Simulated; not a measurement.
**Al2O3 (R-3c): V_Al, q = −1**

How does the lattice of Al2O3 (R-3c) respond to V_Al at charge −1, and which states lie at the filling edge? The model is a cell of 80 host atoms with 1 Al taken out.

Program: an electronic-structure code. Level of theory: plane-wave PAW DFT, PBEsol; relaxation and single points of a defect supercell at fixed charge in a uniform background. Results are calculated unless marked as measured.

## 1. The structure

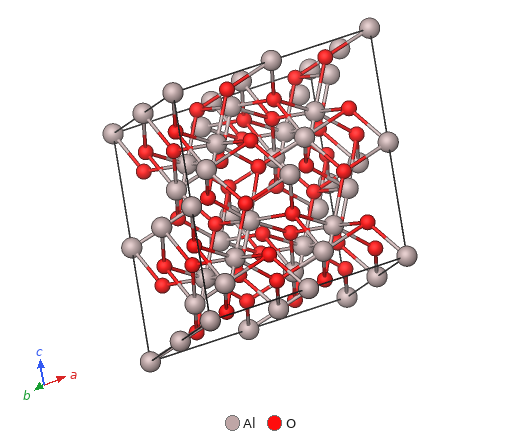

The cell as given, slightly off an axis (aluminium light grey, oxygen red). Bonds to atoms that aren't drawn are left out. Some periodic images of atoms are drawn too.

The cell holds 79 atoms: 31 Al and 48 O. Cell: a = 10.280 Å, b = 10.280 Å, c = 10.280 Å, α = 55.3°, β = 55.3°, γ = 55.3°. It derives from Al2O3 (space group R-3c). Nearest the centre at fractional (0.426, 0.426, 0.426): O25 at 1.86 Å, O19 at 1.86 Å, O48 at 1.86 Å, O17 at 1.97 Å, O24 at 1.97 Å, O46 at 1.97 Å, Al1 at 2.66 Å, Al32 at 2.80 Å. The cell carries charge −1.

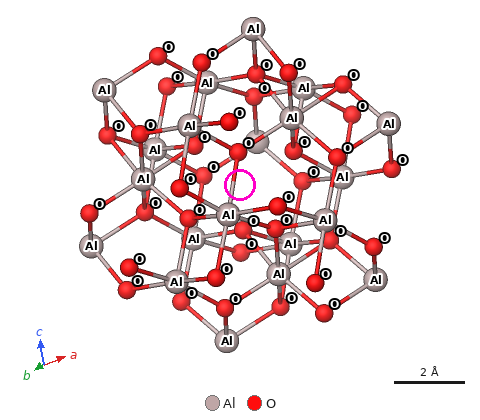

The atoms within 5 Å of the centre. A ring marks the centre wherever it is empty.

Structure file:

```xyz
79
Lattice="4.7739 2.7562 8.6765 -4.7739 2.7562 8.6765 0.0000 -5.5124 8.6765" Properties=species:S:1:pos:R:3 pbc="T T T"
Al    0.0000    0.0000    8.4326
Al    0.0000    0.0000    1.9252
Al    0.0000    0.0000    4.5822
O     0.9268   -1.3781    5.4228
O     1.6569    0.1136    7.5920
O    -1.6569   -0.1136    5.4228
O     0.7301    1.4917    5.4228
O    -0.7301   -1.4917    7.5920
O    -0.9268    1.3781    7.5920
Al    0.0000   -2.7562   12.7708
Al    0.0000   -2.7562   15.4279
Al    0.0000   -2.7562    6.2634
Al    0.0000   -2.7562    8.9205
O     0.9268   -4.1343    9.7611
O     1.6569   -2.6426   11.9302
O    -1.6569   -2.8698    9.7611
O     0.7301   -1.2645    9.7611
O    -0.7301   -4.2479   11.9302
O    -0.9268   -1.3781   11.9302
Al   -2.3869    1.3781   12.7708
Al   -2.3869    1.3781   15.4279
Al   -2.3869    1.3781    6.2634
Al   -2.3869    1.3781    8.9205
O    -1.4601    0.0000    9.7611
O    -0.7301    1.4917   11.9302
O    -4.0438    1.2645    9.7611
O    -1.6569    2.8698    9.7611
O    -3.1170   -0.1136   11.9302
O    -3.3137    2.7562   11.9302
Al   -2.3869   -1.3781   17.1091
Al   -2.3869   -1.3781   19.7662
Al   -2.3869   -1.3781   10.6017
Al   -2.3869   -1.3781   13.2588
O    -1.4601   -2.7562   14.0994
O    -0.7301   -1.2645   16.2685
O    -4.0438   -1.4917   14.0994
O    -1.6569    0.1136   14.0994
O    -3.1170   -2.8698   16.2685
O    -3.3137    0.0000   16.2685
Al    2.3869    1.3781   12.7708
Al    2.3869    1.3781   15.4279
Al    2.3869    1.3781    6.2634
Al    2.3869    1.3781    8.9205
O     3.3137    0.0000    9.7611
O     4.0438    1.4917   11.9302
O     0.7301    1.2645    9.7611
O     3.1170    2.8698    9.7611
O     1.6569   -0.1136   11.9302
O     1.4601    2.7562   11.9302
Al    2.3869   -1.3781   17.1091
Al    2.3869   -1.3781   19.7662
Al    2.3869   -1.3781   10.6017
Al    2.3869   -1.3781   13.2588
O     3.3137   -2.7562   14.0994
O     4.0438   -1.2645   16.2685
O     0.7301   -1.4917   14.0994
O     3.1170    0.1136   14.0994
O     1.6569   -2.8698   16.2685
O     1.4601    0.0000   16.2685
Al    0.0000    2.7562   17.1091
Al    0.0000    2.7562   19.7662
Al    0.0000    2.7562   10.6017
Al    0.0000    2.7562   13.2588
O     0.9268    1.3781   14.0994
O     1.6569    2.8698   16.2685
O    -1.6569    2.6426   14.0994
O     0.7301    4.2479   14.0994
O    -0.7301    1.2645   16.2685
O    -0.9268    4.1343   16.2685
Al    0.0000    0.0000   21.4474
Al    0.0000    0.0000   24.1045
Al    0.0000    0.0000   14.9400
Al    0.0000    0.0000   17.5970
O     0.9268   -1.3781   18.4376
O     1.6569    0.1136   20.6068
O    -1.6569   -0.1136   18.4376
O     0.7301    1.4917   18.4376
O    -0.7301   -1.4917   20.6068
O    -0.9268    1.3781   20.6068
```

Screening for the image-charge correction: ε∞ = (3.30, 3.30, 3.26), ε0 = (9.72, 9.72, 11.81), from a response run on this crystal (DFPT, PBEsol) at that run's own cell.

The cell's shortest repeat is 9.5 Å.

Spin is on, and the cell's moment is fixed at 2 μB.

## 2. Relaxation, PBEsol

Each atom starts 0.05 Å or so off its site in a random direction: a symmetric start keeps its symmetry, and would miss off-centre moves and Jahn–Teller distortions. Forces are taken at one point at (¼, ¼, ¼). The cell holds 1 electron more than the neutral one, with a uniform background that keeps it neutral on the whole. The moment is locked at 2 μB to get this spin state; other moments, where tried, are runs of their own.

File qm1_M2.relax/input.yaml:

```yaml
crystal:
  lattice:
    - [2.38693371, 1.37809682, 4.33826903]
    - [-2.38693371, 1.37809682, 4.33826903]
    - [0.0, -2.75619364, 4.33826903]
  atoms:
    - { symbol: Al, position: [0.64792089, 0.64792089, 0.64792089] }
    - { symbol: Al, position: [0.85207911, 0.85207911, 0.85207911] }
    - { symbol: Al, position: [0.14792089, 0.14792089, 0.14792089] }
    - { symbol: Al, position: [0.35207911, 0.35207911, 0.35207911] }
    - { symbol: O, position: [0.44414023, 0.05585977, 0.75] }
    - { symbol: O, position: [0.94414023, 0.25, 0.55585977] }
    - { symbol: O, position: [0.05585977, 0.75, 0.44414023] }
    - { symbol: O, position: [0.75, 0.44414023, 0.05585977] }
    - { symbol: O, position: [0.25, 0.55585977, 0.94414023] }
    - { symbol: O, position: [0.55585977, 0.94414023, 0.25] }
  supercell: [2, 2, 2]
  defects: [{ vacancy: 1 }]
total_charge: -1
basis:
  ecutwfc: 420
  xc_grid: 2
hamiltonian:
  xc: pbesol
kpoints:
  mp_grid: { grid: [1, 1, 1], shift: [0.25, 0.25, 0.25] }
magnetization:
  spin_polarized: true
  initial_magnetization: 2
  spin_locking: { lock_magnetization: hard }
scf:
  occupations: { method: fixed }
  max_iter: 60
output:
  forces: true
  charged_corrections: { epsilon: [3.3, 3.3, 3.26], static_epsilon: [9.72, 9.72, 11.81] }
relax:
  f_tol: 0.02
  max_steps: 80
  random_displacement: { amplitude: 0.05, seed: 9089 }
checkpoint:
  write: "../qm1_M2.relax.run"
  compress: false
  write_wavefunctions: true
  write_every: 100000
```

Started as:

```bash
dft run input.yaml --threads 8 --pin off --max-ram 22609MiB --backend cpu --events-out ev --progress --plain --runs-dir out
```

Numbers of over 12 decimals in the logs are rounded to 6 here.

Output:

```text
[... repeated set-up lines and file paths are left out, and long positions are rounded to six places ...]
Engine: dft, aarch64-unknown-linux-gnu
Pseudopotentials: kind: paw
Pseudopotential: Al, paw, valence charge 3, recommended cutoff 420 eV (normal), Al.paw
Pseudopotential: O, paw, valence charge 6, recommended cutoff 420 eV (normal), O.paw
Functional definition: PBEsol
  exchange = pbesol_x
  correlation = pbesol_c
Crystal: 79 atoms, lattice volume = 684.980 Å³
Basis set: ecut = 420 eV, 13367 PW (Γ), exchange–correlation on 144×144×144 points (8 copies of the dense FFT grid, shifted against one another)
Bands: 271, of which v1, the nominal top of the filled ones, is band 191 counted from 1 (190 counted from 0)
Symmetry: 1 space group operations
k-points: 1
Non-local potential: Al, projectors of the file, l = 0: 2, l = 1: 2, l = 2: 1
Non-local potential: O, projectors of the file, l = 0: 2, l = 1: 2, l = 2: 1
PAW form: soft (Blöchl's): semilocal exchange-correlation on the pseudo side does not see the compensation charge
PAW frozen core: Al, regenerated for the run's functional, and the local potential with it (the file was generated under x = pbe(κ = 0.804, μ = 0.219515), c = pbe(β = 0.066725))
PAW frozen core: O, regenerated for the run's functional, and the local potential with it (the file was generated under x = pbe(κ = 0.804, μ = 0.219515), c = pbe(β = 0.066725))
PAW one-centre angular grid: Al, 110 points (default); XC on 64 Gauss nodes
PAW one-centre angular grid: O, 110 points (default); XC on 64 Gauss nodes
Initial density: superposition of atomic densities (chi_scale 0.1, normalization cell, long waves kept (reshape's long-wave potential 0.24 eV rms))
Starting moments: Σ|m| = 2 μB on 79 of 79 sites
Initial wavefunctions: pseudopotential atomic-orbital guess
Functional: x = pbesol(κ = 0.804, μ = 0.123457), c = pbesol(β = 0.046)
SCF iter   1: F=—  HF=-43305.591275 eV  |F-HF|=—  |Δ(HF+E_count)|=         —  Δρ=5.81e-2 (↑5.52e-2 ↓5.81e-2)  dr2=8.16e1  dr2_m=1.13e0  M=2.000 μB ∫|m|=2.033 μB  β_m=0.30  ethr=3.10e-3  ⟨swp⟩=5.0  Hψ=1638  notcnv=0  defer=154
preconditioner: auto → Resta (q_TF=auto, 2.475 Å⁻¹)  ε∞=3.4  [insulator: Δε(μ)=0.112 eV  Ē_g=18.004 eV  n_scr=174 (ndim 8)  ℏωp=27.7 eV  f_vac=0.000  ε∞_Penn≈3.4]
spin=Collinear: Resta preconditioning applied to the charge; magnetization (m = ρ↑ − ρ↓) channel mixes plain (no charge-response kernel on spin).
SCF iter   2: F=—  HF=-43288.374120 eV  |F-HF|=—  |Δ(HF+E_count)|=    1.72e1  Δρ=3.71e-2 (↑2.84e-2 ↓3.71e-2)  dr2=2.58e1  dr2_m=1.03e0  M=2.000 μB ∫|m|=2.072 μB  β_m=0.41  ethr=3.10e-3  ⟨swp⟩=2.5  Hψ=916  notcnv=0  defer=156
SCF iter   3: F=—  HF=-43285.686536 eV  |F-HF|=—  |Δ(HF+E_count)|=    2.69e0  Δρ=4.00e-2 (↑1.75e-2 ↓4.00e-2)  dr2=1.97e1  dr2_m=1.52e0  M=2.000 μB ∫|m|=2.137 μB  β_m=0.36  ethr=3.10e-3  ⟨swp⟩=3.0  Hψ=781  notcnv=0  defer=156
SCF iter   4: F=—  HF=-43283.058832 eV  |F-HF|=—  |Δ(HF+E_count)|=    2.63e0  Δρ=2.63e-2 (↑1.14e-2 ↓2.63e-2)  dr2=7.15e0  dr2_m=8.35e-1  M=2.000 μB ∫|m|=2.121 μB  β_m=0.58  ethr=3.10e-3  ⟨swp⟩=2.0  Hψ=581  notcnv=0  defer=156
SCF iter   5: F=—  HF=-43283.438638 eV  |F-HF|=—  |Δ(HF+E_count)|=   3.80e-1  Δρ=2.83e-2 (↑8.21e-3 ↓2.83e-2)  dr2=8.86e0  dr2_m=9.18e-1  M=2.000 μB ∫|m|=2.169 μB  β_m=0.48  ethr=1.87e-3  ⟨swp⟩=2.0  Hψ=777  notcnv=0  defer=156
SCF iter   6: F=—  HF=-43283.163032 eV  |F-HF|=—  |Δ(HF+E_count)|=   2.76e-1  Δρ=2.69e-2 (↑5.21e-3 ↓2.69e-2)  dr2=8.30e0  dr2_m=8.90e-1  M=2.000 μB ∫|m|=2.170 μB  β_m=0.35  ethr=1.87e-3  ⟨swp⟩=2.0  Hψ=635  notcnv=0  defer=155
SCF iter   7: F=—  HF=-43282.714287 eV  |F-HF|=—  |Δ(HF+E_count)|=   4.49e-1  Δρ=2.24e-2 (↑2.33e-3 ↓2.24e-2)  dr2=5.10e0  dr2_m=7.13e-1  M=2.000 μB ∫|m|=2.197 μB  β_m=0.35  ethr=1.87e-3  ⟨swp⟩=2.0  Hψ=487  notcnv=0  defer=152
SCF iter   8: F=—  HF=-43282.452634 eV  |F-HF|=—  |Δ(HF+E_count)|=   2.62e-1  Δρ=1.62e-2 (↑1.13e-3 ↓1.62e-2)  dr2=2.46e0  dr2_m=3.92e-1  M=2.000 μB ∫|m|=2.157 μB  β_m=0.30  ethr=1.33e-3  ⟨swp⟩=1.5  Hψ=480  notcnv=0  defer=152
SCF iter   9: F=—  HF=-43282.401856 eV  |F-HF|=—  |Δ(HF+E_count)|=   5.08e-2  Δρ=1.23e-2 (↑8.65e-4 ↓1.23e-2)  dr2=1.44e0  dr2_m=2.30e-1  M=2.000 μB ∫|m|=2.146 μB  β_m=0.25  ethr=6.43e-4  ⟨swp⟩=1.5  Hψ=475  notcnv=0  defer=152
SCF iter  10: F=—  HF=-43282.451691 eV  |F-HF|=—  |Δ(HF+E_count)|=   4.98e-2  Δρ=1.56e-2 (↑1.42e-3 ↓1.56e-2)  dr2=2.39e0  dr2_m=3.41e-1  M=2.000 μB ∫|m|=2.144 μB  β_m=0.24  ethr=3.76e-4  ⟨swp⟩=2.0  Hψ=550  notcnv=0  defer=154
SCF iter  11: F=—  HF=-43282.372269 eV  |F-HF|=—  |Δ(HF+E_count)|=   7.94e-2  Δρ=8.48e-3 (↑7.73e-4 ↓8.48e-3)  dr2=7.00e-1  dr2_m=1.05e-1  M=2.000 μB ∫|m|=2.128 μB  β_m=0.40  ethr=3.76e-4  ⟨swp⟩=2.0  Hψ=396  notcnv=0  defer=153
SCF iter  12: F=—  HF=-43282.379346 eV  |F-HF|=—  |Δ(HF+E_count)|=   7.08e-3  Δρ=9.98e-3 (↑3.89e-4 ↓9.98e-3)  dr2=9.50e-1  dr2_m=1.56e-1  M=2.000 μB ∫|m|=2.145 μB  β_m=0.35  ethr=1.83e-4  ⟨swp⟩=2.0  Hψ=477  notcnv=0  defer=152
SCF iter  13: F=—  HF=-43282.363140 eV  |F-HF|=—  |Δ(HF+E_count)|=   1.62e-2  Δρ=6.25e-3 (↑1.95e-4 ↓6.25e-3)  dr2=3.75e-1  dr2_m=6.11e-2  M=2.000 μB ∫|m|=2.137 μB  β_m=0.40  ethr=1.83e-4  ⟨swp⟩=1.0  Hψ=478  notcnv=0  defer=150
SCF iter  14: F=—  HF=-43282.359442 eV  |F-HF|=—  |Δ(HF+E_count)|=   3.70e-3  Δρ=4.72e-3 (↑1.12e-4 ↓4.72e-3)  dr2=2.00e-1  dr2_m=3.51e-2  M=2.000 μB ∫|m|=2.133 μB  β_m=0.48  ethr=9.81e-5  ⟨swp⟩=1.0  Hψ=393  notcnv=0  defer=151
SCF iter  15: F=—  HF=-43282.357646 eV  |F-HF|=—  |Δ(HF+E_count)|=   1.80e-3  Δρ=3.16e-3 (↑1.13e-4 ↓3.16e-3)  dr2=9.42e-2  dr2_m=1.53e-2  M=2.000 μB ∫|m|=2.133 μB  β_m=0.51  ethr=5.25e-5  ⟨swp⟩=1.0  Hψ=393  notcnv=0  defer=152
SCF iter  16: F=—  HF=-43282.355875 eV  |F-HF|=—  |Δ(HF+E_count)|=   1.77e-3  Δρ=7.55e-4 (↑5.96e-5 ↓7.55e-4)  dr2=4.91e-3  dr2_m=9.28e-4  M=2.000 μB ∫|m|=2.133 μB  β_m=0.57  ethr=2.47e-5  ⟨swp⟩=1.0  Hψ=393  notcnv=0  defer=151
SCF iter  17: F=—  HF=-43282.356297 eV  |F-HF|=—  |Δ(HF+E_count)|=   4.23e-4  Δρ=2.88e-4 (↑5.03e-5 ↓2.88e-4)  dr2=8.05e-4  dr2_m=1.09e-4  M=2.000 μB ∫|m|=2.133 μB  β_m=0.45  ethr=1.29e-6  ⟨swp⟩=2.0  Hψ=492  notcnv=0  defer=152
SCF iter  18: F=—  HF=-43282.356362 eV  |F-HF|=—  |Δ(HF+E_count)|=   6.51e-5  Δρ=6.72e-4 (↑3.60e-5 ↓6.72e-4)  dr2=4.26e-3  dr2_m=6.75e-4  M=2.000 μB ∫|m|=2.133 μB  β_m=0.30  ethr=2.11e-7  ⟨swp⟩=2.0  Hψ=689  notcnv=0  defer=152  recentre
SCF iter  19: F=—  HF=-43282.356266 eV  |F-HF|=—  |Δ(HF+E_count)|=   9.68e-5  Δρ=2.27e-4 (↑1.92e-5 ↓2.27e-4)  dr2=4.62e-4  dr2_m=8.27e-5  M=2.000 μB ∫|m|=2.133 μB  β_m=0.25  ethr=2.11e-7  ⟨swp⟩=2.0  Hψ=549  notcnv=0  defer=152
[...]
SCF 1 converged in 24 iterations: F = -43282.356256 eV  dr2 = 7.48e-7
  greatest PAW one-centre occupation: 0.867 electrons in one spin orbital (limit 2), on the O atom at site 23 (counted from 0), in its partial waves of l = 0
relax step   1: F+E_penalty+E_count = -43282.35625556 eV  Δ(F+E_penalty+E_count) = +0.000e0 eV  max|allowed force component| = 2.990e0 eV/Å  Δτ_max = 0.0000 Å  (24 SCF iters, dr2 threshold 1.00e-5 eV, accepted)
[... the SCF cycles and remarks between the steps are left out from here to the last step ...]
relax step   2: F+E_penalty+E_count = -43284.76530189 eV  Δ(F+E_penalty+E_count) = -2.409e0 eV  max|allowed force component| = 2.129e0 eV/Å  Δτ_max = 0.1379 Å  (12 SCF iters, dr2 threshold 1.00e-4 eV, accepted)
relax step   3: F+E_penalty+E_count = -43285.98633994 eV  Δ(F+E_penalty+E_count) = -1.221e0 eV  max|allowed force component| = 3.426e-1 eV/Å  Δτ_max = 0.1026 Å  (15 SCF iters, dr2 threshold 1.00e-4 eV, accepted)
relax step   4: F+E_penalty+E_count = -43286.04236039 eV  Δ(F+E_penalty+E_count) = -5.602e-2 eV  max|allowed force component| = 1.915e-1 eV/Å  Δτ_max = 0.0353 Å  (14 SCF iters, dr2 threshold 7.34e-6 eV, accepted)
relax step   5: F+E_penalty+E_count = -43285.99236440 eV  Δ(F+E_penalty+E_count) = +5.000e-2 eV  max|allowed force component| = 4.942e-1 eV/Å  Δτ_max = 0.0477 Å  (14 SCF iters, dr2 threshold 2.29e-6 eV, rejected (line search))
relax step   6: F+E_penalty+E_count = -43286.05881775 eV  Δ(F+E_penalty+E_count) = -1.646e-2 eV  max|allowed force component| = 9.215e-2 eV/Å  Δτ_max = 0.0205 Å  (16 SCF iters, accepted)
relax step   7: F+E_penalty+E_count = -43286.06102281 eV  Δ(F+E_penalty+E_count) = -2.205e-3 eV  max|allowed force component| = 1.741e-2 eV/Å  Δτ_max = 0.0053 Å  (11 SCF iters, dr2 threshold 1.97e-6 eV, accepted)
iter 1 solved again at ethr=6.43e-11 eV; its pass at ethr=3.10e-3 eV (dr2=2.46e-7 eV) is discarded
SCF iter   1: F=—  HF=-43286.061023 eV  |F-HF|=—  |Δ(HF+E_count)|=         —  Δρ=4.20e-6 (↑1.19e-6 ↓4.20e-6)  dr2=2.45e-7  dr2_m=2.77e-8  M=2.000 μB ∫|m|=2.153 μB  β_m=0.30  ethr=6.43e-11  ⟨swp⟩=1.0  Hψ=1232  notcnv=0  defer=150
SCF iter   2: F=—  HF=-43286.061023 eV  |F-HF|=—  |Δ(HF+E_count)|=   2.03e-8  Δρ=7.77e-6 (↑1.33e-6 ↓7.77e-6)  dr2=6.03e-7  dr2_m=8.42e-8  M=2.000 μB ∫|m|=2.153 μB  β_m=0.21  ethr=6.40e-11  ⟨swp⟩=2.0  Hψ=542  notcnv=0  defer=150  recentre
iter 3 did not close the SCF: its close was put off for a magnetic moment that had not settled (scf_convergence_deferred on its scf_iter line)
SCF iter   3: F=-43286.061023 eV  HF=-43286.061023 eV  |F-HF|=2.73e-9  |Δ(HF+E_count)|=   2.59e-8  Δρ=1.09e-6 (↑9.24e-7 ↓1.09e-6)  dr2=2.08e-8  dr2_m=2.90e-9  M=2.000 μB ∫|m|=2.153 μB  β_m=0.42  ethr=2.62e-11  ⟨swp⟩=2.0  Hψ=1259  notcnv=0
SCF iter   4: F=-43286.061023 eV  HF=-43286.061023 eV  |F-HF|=9.90e-9  |Δ(HF+E_count)|=   9.35e-9  Δρ=1.17e-6 (↑3.25e-7 ↓1.17e-6)  dr2=1.48e-8  dr2_m=1.75e-9  M=2.000 μB ∫|m|=2.153 μB  ethr=5.44e-12  ⟨swp⟩=1.0  Hψ=1237  notcnv=0
SCF 8 converged in 4 iterations: F = -43286.061023 eV  dr2 = 1.48e-8
relax step   8: F+E_penalty+E_count = -43286.06102299 eV  Δ(F+E_penalty+E_count) = -1.813e-7 eV  max|allowed force component| = 1.736e-2 eV/Å  Δτ_max = 0.0000 Å  (4 SCF iters, accepted)
NSCF: frozen V_eff on 1 k-points
the band table was solved once a step of the walk had ended and its energy, with any forces and stress, was formed, with the checks that follow a solve (2836 applications of the Hamiltonian). They found nothing against the state; [...]
SCF converged after 4 iterations
Magnetization: 2.0000 μB (192.0000 up, 190.0000 down)
Absolute magnetization: 2.1554 μB (∫|ρ↑−ρ↓|, with the PAW one-centre terms)
Spin contamination: 0.0037 ħ² per cell (⟨S²⟩ above its minimum at these occupations)
Per-site moments (μB) at R_I (Å): [(-0.000744792, 0.768493), (-0.000156652, 0.765603), (-1.7899471451864513e-5, 0.766210), [... 76 left out ...]
Free energy (F): -43286.061023 eV
Harris-Foulkes:  -43286.061023 eV  (|F-HF|=9.90e-9)
Internal energy: -43286.061023 eV  (E = F + TS)
E sigma→0 (E₀):  -43286.061023 eV
Fermi energy:    7.618233 (↑ 7.462912, ↓ 7.618233) eV
--- Per-component energies (eV) ---
  E_band       = 358.284845
  E_kinetic    = 9405.460153
  E_local      = -16076.423793  (includes V_loc(G=0)·N_el)
  E_nonlocal   = 2609.470072
  E_hartree    = 5898.311452
  E_xc         = -4810.221448
  E_vxc        = -5514.940732  (∫ρ·V_xc dr)
  E_paw        = -21440.930035  (= ΣΔE_a)
  E_vpaw       = -1862.024402  (= ΣTr[D̂ρ^β])
  E_aug_tail   = 0.121037  (compensation charges beyond the density's cutoff)
  E_ewald      = -18874.135590
  E_core_change = 2.287129  (= ΣΔE_core)
  E_smearing   = -0.000000  (= −TS)
  E_closure    = -0.000000  (closes the sum)
  E_deformation_potential = -18.217051  (in the stress; not in F)
  Σ components = -43286.061023   (vs F -43286.061023, Δ=0.00e0)
--- Forces (eV/Å), atoms counted from 1 ---
  atom   1  Al     0.00143247    -0.00447181    -0.01095096
  atom   2  Al    -0.00348833     0.00242874     0.00766707
  [... 14 atoms left out ...]
  atom  17  O     -0.00783059    -0.00686488     0.00531050
  [... 1 atom left out ...]
  atom  19  O     -0.01354693     0.01190107    -0.00033297
  [... 4 atoms left out ...]
  atom  24  O     -0.00783530    -0.00232375     0.01668694
  atom  25  O      0.00153012    -0.00023287     0.00596891
  [... 6 atoms left out ...]
  atom  32  Al    -0.00935923    -0.00691433    -0.00477058
  [... 13 atoms left out ...]
  atom  46  O      0.01293970     0.00053538     0.00589030
  [... 1 atom left out ...]
  atom  48  O     -0.00377619    -0.00563913     0.00171293
  [... 3 atoms left out ...]
  atom  52  Al     0.01143894    -0.00950716    -0.00062045
  [... 9 atoms left out ...]
  atom  62  Al    -0.00161471     0.01462793     0.00014476
  [... 17 atoms left out ...]
  max |Σ_I F_I| component: 2.17e-5 eV/Å
--- Charged-cell corrections in eV (Makov–Payne, q = -1.000 e, ε = [9.720, 9.720, 11.810]) ---
  F (periodic)     = -43286.061023  (uncorrected; the corrections below are reported, never added to it)
  E_corr1          = +0.227441  (monopole, q²α_M/2ε̄L, of the cell on which ε is isotropic)
  F Makov-Payne    = -43285.833582  (F + E_corr1; no measured alignment; for a localised charge, not one spread in a band: unchecked)
  no potential alignment in this run, which stands beside a crystal: run the host's input off dft write-host-input, and read the two finished runs by dft place-levels (neither reads a slab, a wire or a sheet, whose cell leaves a vacuum)
--- Band table (eV) ---
  k-point 0 ↑: bands = ["-11.8554", "-11.3282", "-10.9307", "-10.9114", [... 263 left out ...] "20.3111", "20.3730", "20.4326", "20.4624"]
  k-point 0 ↓: bands = ["-11.8212", "-11.2916", "-10.9094", "-10.8566", [... 263 left out ...] "20.3335", "20.3847", "20.4457", "20.4742"]
--- Relaxed structure (8 steps of the walk, 7 accepted, 0 SCFs on fresh bases) ---
  F+E_penalty+E_count = -43286.06102299 eV   max|allowed force component| = 1.736e-2 eV/Å
  atoms:
    - { symbol: Al, position: [0.331076, 0.329929, 0.331044] }
    - { symbol: Al, position: [0.074307, 0.073113, 0.074277] }
    [... 14 atoms left out ...]
    - { symbol: O, position: [0.370233, 0.208611, 0.533316] }
    [... 1 atom left out ...]
    - { symbol: O, position: [0.260950, 0.475043, 0.642689] }
    [... 4 atoms left out ...]
    - { symbol: O, position: [0.209791, 0.532146, 0.370205] }
    - { symbol: O, position: [0.476199, 0.641469, 0.260948] }
    [... 6 atoms left out ...]
    - { symbol: Al, position: [0.087620, 0.568168, 0.565024] }
    [... 13 atoms left out ...]
    - { symbol: O, position: [0.533293, 0.369094, 0.209780] }
    [... 1 atom left out ...]
    - { symbol: O, position: [0.642671, 0.259749, 0.476231] }
    [... 3 atoms left out ...]
    - { symbol: Al, position: [0.565006, 0.086465, 0.569306] }
    [... 9 atoms left out ...]
    - { symbol: Al, position: [0.569293, 0.563866, 0.087610] }
    [... 17 atoms left out ...]
```

Run time: 1.8 min. Hardware: 8 threads of Arm Neoverse V2, shared host; peak memory 2.3 GiB; 13 min of CPU time.

(Continued in part 2 of 2.)

[Logs are printed without paths, hosts, clocks, repeated set-up lines and the standing remarks that a program may print on its own settings, such as how far it seeks lower states.]

[Hosts, paths, dates, database ids (printed as entryN), source tags and the programs' standing remarks are cut or masked in the printed files.]

[A defect's name tells the site on which it was built; relaxed atoms can leave that site.]

[For some hosts the program warned that the k-mesh of the response run may be too coarse for force constants and the static dielectric constant; such warnings are not shown here.]
